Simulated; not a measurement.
# NbRh: a superstructure and its bands

NbRh (space group Pmma, No. 51), with a = 4.510 Å, b = 2.813 Å and c = 4.808 Å. Its primitive cell is twice as large as that of a simpler lattice with two atoms a cell, if the elements that take turns on its sites are counted as one. Left: every level that holds over 1.5 % of a small-cell state at that k, drawn alike. Right: the same levels with an area in proportion to that share. Computed with r²SCAN (a plane-wave cutoff of 500 eV and 8 × 12 × 8 k-points). Zero is the Fermi level. Labels are those of the small cell's zone, taken as ideal.

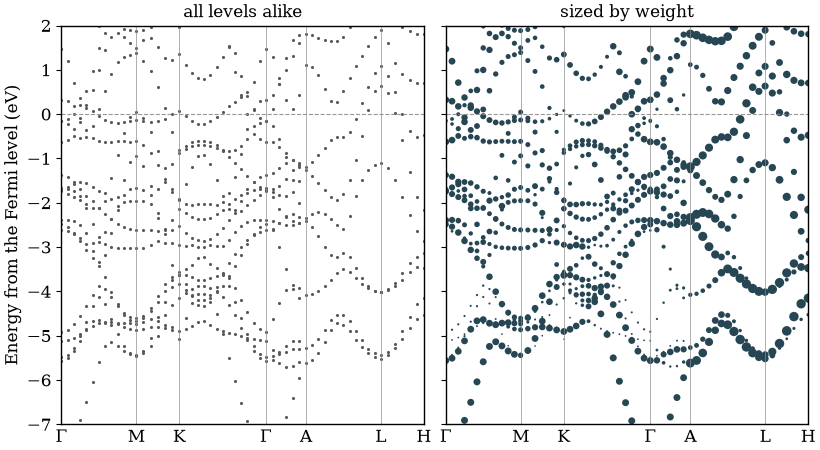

Levels that hold at least 0.8 of a state, those at one energy counted together, carry 44 % of the filled weight down to −5.0 eV, fragments under one half 20 %. Some bands run through, others break up into pieces. Deeper bands aren't counted, and may be mixed less or more.

At this cell the functional itself gives a pressure of 7 GPa. Spin–orbit coupling is left out.

Measured cost: 13 s on 4 threads of Intel Xeon 6975P-C (Granite Rapids), shared host (SCF, states at listed k-points, bands and DOS, r2SCAN, NbRh, 4 atoms, k-mesh 8×12×8, cutoff 500 eV, dense mesh 10×16×10).
